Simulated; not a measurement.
# Run report: MnSb, single-point calculation (part 1 of 2)

System: MnSb (P6₃/mmc, 4 atoms in the cell).
Method: DFT r2SCAN, scalar-relativistic, plane waves, PAW, spin-polarised.

The structure derives from an entry of the Crystallography Open Database. Figures and captions count atoms from 1; the log counts them from 0 in places.

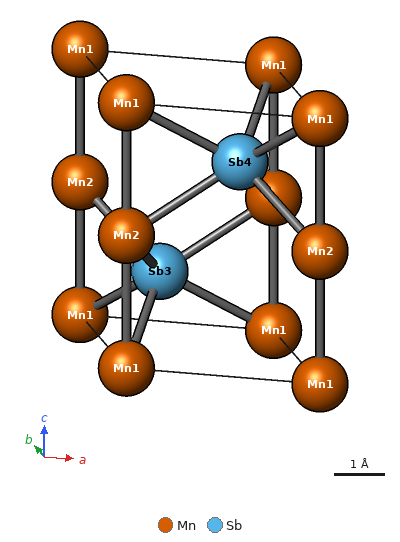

Fig. 1: The input geometry (ball-and-stick view of the cell of the calculation, seen slightly off an axis; atoms are numbered from 1 in the order of the input). An atom can appear more than once, as a periodic image. Near neighbours in the periodic cell (some may lie outside the picture): Mn has 2 Mn at 2.80 Å and 6 Sb at 2.75 Å; Sb has 6 Mn at 2.75 Å.

## Input
```yaml
crystal:
  lattice:
    - [4.0985077301, 0.0, 0.0]
    - [-2.0492538651, 3.5494118119, 0.0]
    - [0.0, 0.0, 5.5935366968]
  atoms:
    - { symbol: Mn, position: [0.0, 0.0, 0.0], spin: 3.5 }
    - { symbol: Mn, position: [0.0, 0.0, 0.5], spin: 3.5 }
    - { symbol: Sb, position: [0.3333333333, 0.6666666667, 0.25] }
    - { symbol: Sb, position: [0.6666666667, 0.3333333333, 0.75] }
basis:
  ecutwfc: 500
  ecutrho_ratio: 4
kpoints:
  mp_grid: { grid: [10, 10, 6] }
hamiltonian:
  xc: r2scan
scf:
  occupations: { method: gaussian, width: 0.05 }
output:
  forces: true
  stress: true
  eigenvalues: true
  populations: true
  write_density: true
  write_potential: true
  elf: true
  volumetric_format: npy
magnetization:
  spin_polarized: true
```

Launched with:
```bash
dft run input.yaml --threads 4 --pin off --max-ram 7168MiB --backend cpu --events-out ev --progress --plain --runs-dir out
```

## The program's output
```
Engine: dft, x86_64-unknown-linux-gnu
Pseudopotentials: kind: paw
Pseudopotential: Mn, paw, valence charge 15, recommended cutoff 500 eV (meta_gga), Mn.paw
Pseudopotential: Sb, paw, valence charge 15, recommended cutoff 500 eV (meta_gga), Sb.paw
Functional definition: r2SCAN
  parameter k0 = 0.174
  parameter k1 = 0.065
  parameter a1 = 4.9479
  exchange = r2scan_x(k0 = k0, k1 = k1, a1 = a1)
  correlation = r2scan_c
Crystal: 4 atoms, lattice volume = 81.371 Å³
Basis set: ecut = 500 eV, 2091 PW (Γ), exchange–correlation on 120×120×180 points (64 copies of the dense FFT grid, shifted against one another)
Bands: 41, of which v1, the nominal top of the filled ones, is band 30 counted from 1 (29 counted from 0)
Symmetry: 24 space group operations
Space group: P63/mmc (ITA 194), of the structure as read, at distance tolerance 4.3e-5 Å
Magnetic group: BNS 194.263 (UNI 1493), of the structure as read, at distance tolerance 4.3e-5 Å
k-points: 56 of 600
Non-local potential: Mn, projectors of the file, l = 0: 3, l = 1: 2, l = 2: 3, l = 3: 1
Non-local potential: Sb, projectors of the file, l = 0: 2, l = 1: 2, l = 2: 2, l = 3: 2
PAW form: soft (Blöchl's): semilocal exchange-correlation on the pseudo side does not see the compensation charge
PAW frozen core: Mn, regenerated for the run's functional (the file was generated under x = pbe(κ = 0.804, μ = 0.2195149727645171), c = pbe(β = 0.06672455060314922))
PAW frozen core: Sb, regenerated for the run's functional (the file was generated under x = pbe(κ = 0.804, μ = 0.2195149727645171), c = pbe(β = 0.06672455060314922))
PAW one-centre angular grid: Mn, 590 points (default); XC on 160 Gauss nodes
PAW one-centre angular grid: Sb, 590 points (default); XC on 160 Gauss nodes
Initial density: superposition of atomic densities (chi_scale 0.1, normalization cell)
Starting moments: Σ|m| = 7 μB on 2 of 4 sites
Initial wavefunctions: pseudopotential atomic-orbital guess
Functional: x = r2scan, c = r2scan; τ floored in thin density (d = 2e-4 eV/Å³)
iter 1 solved again at ethr=8.57e-4 eV; its pass at ethr=3.10e-3 eV (dr2=5.14e-1 eV) is discarded
SCF iter   1: F=—  HF=-20805.536919 eV  |F-HF|=—  |Δ(HF+E_count)|=         —  Δρ=2.47e-2 (↑2.47e-2 ↓2.45e-2)  dr2=5.61e-1  dr2_τ=1.12e-2  dr2_m=3.40e-1  M=6.872 μB ∫|m|=7.645 μB  β_m=1.00  ethr=8.57e-4  ⟨swp⟩=2.9  Hψ=26705  notcnv=0
Mixer restart at iter 1: flushing history
eigensolver tolerance schedule calibrated: the retry pair's looser diagonalisation under-reported the residual by θ = 0.08 (0.15/decade); ethr = c·dr2/N_el runs at the constant in force after the calibration composes with the one it found (an armed cap, an earlier calibration), c = 4.4e-2
preconditioner: auto → Kerker (q_TF=auto, 2.593 Å⁻¹)  [metal: Δε(μ)=0.021 eV  Ē_g=8.192 eV  σ=0.050 eV  W_gap=0.23  n_scr=22 (ndim 8)  ℏωp=20.2 eV  f_vac=0.000  D(μ)=2.10/eV (n_scr^D=20)]
spin=Collinear: Kerker preconditioning applied to the charge; magnetization (m = ρ↑ − ρ↓) channel mixes plain (no charge-response kernel on spin).
SCF iter   2: F=—  HF=-20806.055505 eV  |F-HF|=—  |Δ(HF+E_count)|=   5.19e-1  Δρ=1.28e-2 (↑1.28e-2 ↓1.11e-2)  dr2=5.03e-1  dr2_τ=1.68e-3  dr2_m=1.65e-2  M=6.839 μB ∫|m|=7.912 μB  β_m=1.00  ethr=4.15e-4  ⟨swp⟩=3.5  Hψ=10763  notcnv=0  defer=237  κ⁻¹=1.0e0(r=1)
SCF iter   3: F=—  HF=-20806.583052 eV  |F-HF|=—  |Δ(HF+E_count)|=   5.28e-1  Δρ=1.01e-2 (↑1.01e-2 ↓9.26e-3)  dr2=4.42e-1  dr2_τ=1.04e-3  dr2_m=8.68e-4  M=6.848 μB ∫|m|=8.009 μB  β_m=1.00  ethr=3.72e-4  ⟨swp⟩=2.0  Hψ=6351  notcnv=0  defer=377  κ⁻¹=2.6e-2(r=2)
SCF iter   4: F=—  HF=-20807.125623 eV  |F-HF|=—  |Δ(HF+E_count)|=   5.43e-1  Δρ=4.02e-3 (↑4.02e-3 ↓3.79e-3)  dr2=1.07e-1  dr2_τ=2.88e-4  dr2_m=7.36e-4  M=6.888 μB ∫|m|=8.102 μB  β_m=1.00  ethr=3.27e-4  ⟨swp⟩=3.0  Hψ=9758  notcnv=0  defer=374  κ⁻¹=1.7e-2(r=3)
SCF iter   5: F=—  HF=-20806.977524 eV  |F-HF|=—  |Δ(HF+E_count)|=         —  Δρ=4.14e-3 (↑4.14e-3 ↓3.70e-3)  dr2=2.63e-2  dr2_τ=6.69e-4  dr2_m=2.09e-4  M=6.917 μB ∫|m|=8.098 μB  β_m=1.00  ethr=7.88e-5  ⟨swp⟩=2.2  Hψ=8572  notcnv=0  defer=385
Mixer restart at iter 5: flushing history
SCF iter   6: F=—  HF=-20807.036731 eV  |F-HF|=—  |Δ(HF+E_count)|=   5.92e-2  Δρ=3.37e-3 (↑2.59e-3 ↓3.37e-3)  dr2=1.61e-2  dr2_τ=4.11e-4  dr2_m=2.61e-4  M=6.940 μB ∫|m|=8.121 μB  β_m=1.00  ethr=1.95e-5  ⟨swp⟩=2.0  Hψ=8796  notcnv=0  defer=385  κ⁻¹=1.0e0(r=1)
SCF iter   7: F=—  HF=-20807.111770 eV  |F-HF|=—  |Δ(HF+E_count)|=   7.50e-2  Δρ=2.27e-3 (↑1.12e-3 ↓2.27e-3)  dr2=7.16e-3  dr2_τ=7.98e-5  dr2_m=4.39e-4  M=7.008 μB ∫|m|=8.180 μB  β_m=1.00  ethr=1.19e-5  ⟨swp⟩=2.0  Hψ=8801  notcnv=0  defer=385  κ⁻¹=4.9e-2(r=2)
SCF iter   8: F=—  HF=-20807.121494 eV  |F-HF|=—  |Δ(HF+E_count)|=   9.72e-3  Δρ=1.72e-3 (↑9.87e-4 ↓1.72e-3)  dr2=5.98e-3  dr2_τ=3.88e-5  dr2_m=1.60e-4  M=7.040 μB ∫|m|=8.205 μB  β_m=1.00  ethr=5.30e-6  ⟨swp⟩=2.4  Hψ=7243  notcnv=0  defer=385  κ⁻¹=7.5e-3(r=3)
SCF iter   9: F=—  HF=-20807.126908 eV  |F-HF|=—  |Δ(HF+E_count)|=   5.41e-3  Δρ=7.02e-4 (↑4.39e-4 ↓7.02e-4)  dr2=5.66e-4  dr2_τ=7.45e-6  dr2_m=1.35e-4  M=7.090 μB ∫|m|=8.244 μB  β_m=1.00  ethr=4.43e-6  ⟨swp⟩=2.0  Hψ=8800  notcnv=0  defer=385  κ⁻¹=1.6e-3(r=4)
SCF iter  10: F=—  HF=-20807.127359 eV  |F-HF|=—  |Δ(HF+E_count)|=   4.50e-4  Δρ=2.79e-4 (↑2.79e-4 ↓2.38e-4)  dr2=2.87e-4  dr2_τ=1.10e-6  dr2_m=8.67e-7  M=7.077 μB ∫|m|=8.235 μB  β_m=1.00  ethr=4.19e-7  ⟨swp⟩=2.0  Hψ=8569  notcnv=0  defer=385  κ⁻¹=9.0e-4(r=5)
SCF iter  11: F=—  HF=-20807.127567 eV  |F-HF|=—  |Δ(HF+E_count)|=   2.08e-4  Δρ=2.80e-4 (↑1.23e-4 ↓2.80e-4)  dr2=4.86e-5  dr2_τ=7.39e-7  dr2_m=2.46e-5  M=7.078 μB ∫|m|=8.236 μB  β_m=1.00  ethr=2.12e-7  ⟨swp⟩=2.0  Hψ=7941  notcnv=0  defer=385  κ⁻¹=5.3e-4(r=6)
SCF iter  12: F=—  HF=-20807.127570 eV  |F-HF|=—  |Δ(HF+E_count)|=   3.03e-6  Δρ=5.05e-5 (↑5.05e-5 ↓4.84e-5)  dr2=5.03e-6  dr2_τ=9.53e-8  dr2_m=1.50e-7  M=7.075 μB ∫|m|=8.235 μB  β_m=1.00  ethr=3.60e-8  ⟨swp⟩=2.0  Hψ=7942  notcnv=0  defer=385  κ⁻¹=3.5e-4(r=7)
SCF iter  13: F=—  HF=-20807.127575 eV  |F-HF|=—  |Δ(HF+E_count)|=   5.02e-6  Δρ=6.83e-5 (↑3.13e-5 ↓6.83e-5)  dr2=4.01e-6  dr2_τ=4.58e-8  dr2_m=8.42e-7  M=7.076 μB ∫|m|=8.235 μB  β_m=1.00  ethr=3.72e-9  ⟨swp⟩=2.0  Hψ=7942  notcnv=0  defer=385  κ⁻¹=2.7e-5(r=8)
SCF iter  14: F=—  HF=-20807.127602 eV  |F-HF|=—  |Δ(HF+E_count)|=   2.71e-5  Δρ=3.26e-5 (↑1.57e-5 ↓3.26e-5)  dr2=9.04e-7  dr2_τ=1.06e-8  dr2_m=1.87e-7  M=7.075 μB ∫|m|=8.234 μB  β_m=1.00  ethr=2.96e-9  ⟨swp⟩=2.0  Hψ=7948  notcnv=0  defer=385  κ⁻¹=8.5e-6(r=8)
SCF iter  15: F=—  HF=-20807.127611 eV  |F-HF|=—  |Δ(HF+E_count)|=   8.39e-6  Δρ=1.42e-5 (↑9.93e-6 ↓1.42e-5)  dr2=2.07e-7  dr2_τ=4.32e-9  dr2_m=1.47e-8  M=7.074 μB ∫|m|=8.233 μB  β_m=1.00  ethr=6.69e-10  ⟨swp⟩=2.4  Hψ=8084  notcnv=0  defer=385  κ⁻¹=1.9e-6(r=8)
SCF iter  16: F=—  HF=-20807.127612 eV  |F-HF|=—  |Δ(HF+E_count)|=   1.03e-6  Δρ=6.41e-6 (↑6.41e-6 ↓4.31e-6)  dr2=3.34e-8  dr2_τ=5.99e-10  dr2_m=2.06e-9  M=7.074 μB ∫|m|=8.233 μB  β_m=1.00  ethr=1.53e-10  ⟨swp⟩=2.0  Hψ=7959  notcnv=0  defer=385  κ⁻¹=1.4e-6(r=8)
SCF iter  17: F=—  HF=-20807.127612 eV  |F-HF|=—  |Δ(HF+E_count)|=   3.81e-8  Δρ=4.49e-6 (↑4.49e-6 ↓2.60e-6)  dr2=1.56e-8  dr2_τ=2.03e-10  dr2_m=1.18e-9  M=7.074 μB ∫|m|=8.233 μB  β_m=1.00  ethr=2.47e-11  ⟨swp⟩=2.0  Hψ=7942  notcnv=0  defer=385  κ⁻¹=5.4e-6(r=8)
SCF iter  18: F=-20807.127612 eV  HF=-20807.127612 eV  |F-HF|=3.64e-9  |Δ(HF+E_count)|=   1.78e-8  Δρ=1.49e-6 (↑1.49e-6 ↓1.42e-6)  dr2=7.10e-9  dr2_τ=1.62e-11  dr2_m=1.62e-10  M=7.074 μB ∫|m|=8.233 μB  ethr=1.16e-11  ⟨swp⟩=11.4  Hψ=32635  notcnv=0
SCF 1 converged in 18 iterations: F = -20807.127612 eV  dr2 = 7.10e-9
  greatest PAW one-centre occupation: 1.004 electrons in one spin orbital (limit 2), on the Mn atom at site 1 (counted from 0), in its partial waves of l = 1
```

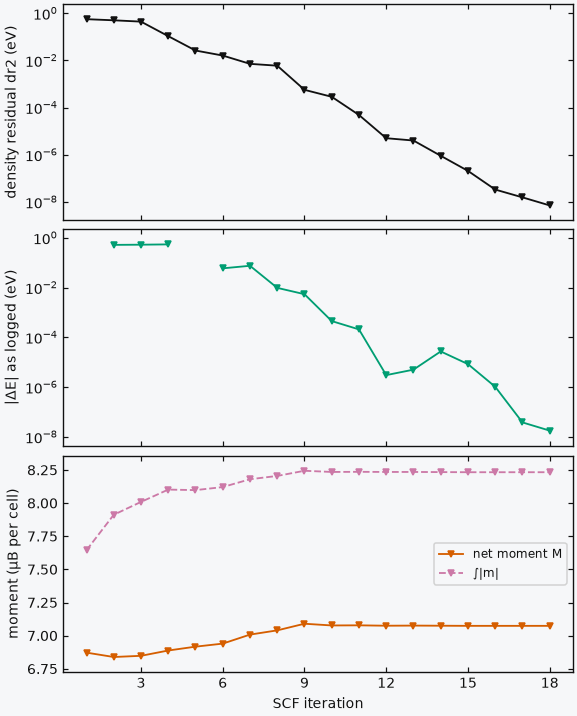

Fig. 2: Convergence of the self-consistent field: density residual dr2, size of the energy change and magnetic moment against the SCF iteration. The residual falls at every step. The net moment goes from 6.9 to 7.1 μB per cell.

```
this state was not tested for a lower state beside it, because the mixer in use, unlike msr1, does not test its closes by its own steps (another_mixer; see scf.mixing.algorithm and scf.lower_state_search)
SCF converged after 18 iterations
Magnetization: 7.0742 μB (33.5371 up, 26.4629 down)
Absolute magnetization: 8.2410 μB (∫|ρ↑−ρ↓|, with the PAW one-centre terms)
Spin contamination: 0.4813 ħ² per cell (⟨S²⟩ above its minimum at these occupations)
Per-site moments (μB) at R_I (Å): [(3.6919012558086357, 1.1337923631175773), (3.6919012558086357, 1.1337923631175773), (-0.16149895056777888, 1.1337923631175773), (-0.16149895056777844, 1.1337923631175773)]
Free energy (F): -20807.127612 eV
Harris-Foulkes:  -20807.127612 eV  (|F-HF|=3.64e-9)
Internal energy: -20807.124476 eV  (E = F + TS)
E sigma→0 (E₀):  -20807.126044 eV
Entropy (-TS):   -0.003135 eV (-0.784 meV/atom)
Fermi energy:    13.085425 eV
```

The r2SCAN single point behind this (4 atoms in its input) took 14 s of wall time on 4 threads of Intel Xeon 6975P-C (Granite Rapids), with a peak memory of 0.88 GiB. The host was shared, so the time is rough. The program was a development build.
